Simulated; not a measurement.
# Which line is the isotropic one? ¹³C in Li₃FeCPO₇

Li₃FeCPO₇ in the triclinic space group P1. Its Fe ions each carry a spin of 2, and some of their spin density reaches the other nuclei. That density was computed with r²SCAN, relaxed atoms and all moments parallel, and scaled down to the polarisation that a field gives above the ordering temperature, as S(S + 1)/(T − θ), with θ set to zero, which leaves the size of the shifts rough. The spread of the sidebands comes from the dipole fields of the ions. The spectra are drawn for 4.7 T (50.3 MHz) and 330 K, with lines of a set width; real ones are often much broader and then run together.

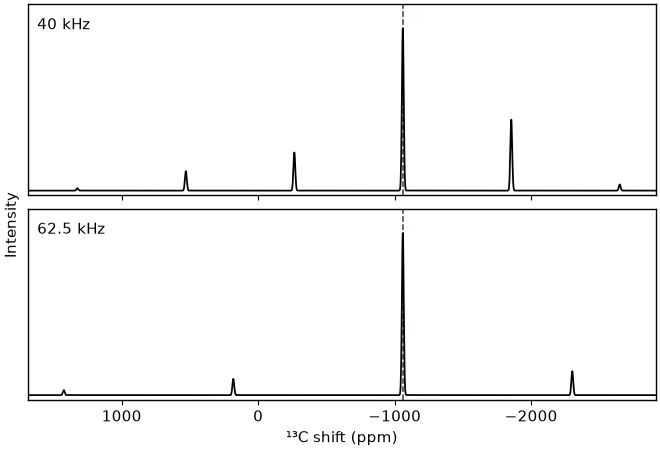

The isotropic line stands at −1060 ppm (dashed) in both spectra. All others are sidebands, 795 ppm apart at 40 kHz and 1242 ppm at 62.5 kHz, so they move when the rate changes and give themselves away. Faster spinning also leaves fewer of them. Orbital shifts and those from an anisotropic g aren't included. The moment is taken as spin alone, though Fe in this state can carry an orbital part. Whether Li₃FeCPO₇ takes this structure at room conditions isn't tested here.

Cost of the run (SCF and fields at the nuclei, r2SCAN, spin-polarised, Li3FePCO7, 26 atoms, k-mesh 5×4×3, cutoff 500 eV): 99 s of wall time on 8 threads of Intel Xeon Platinum 8488C (Sapphire Rapids), shared host.
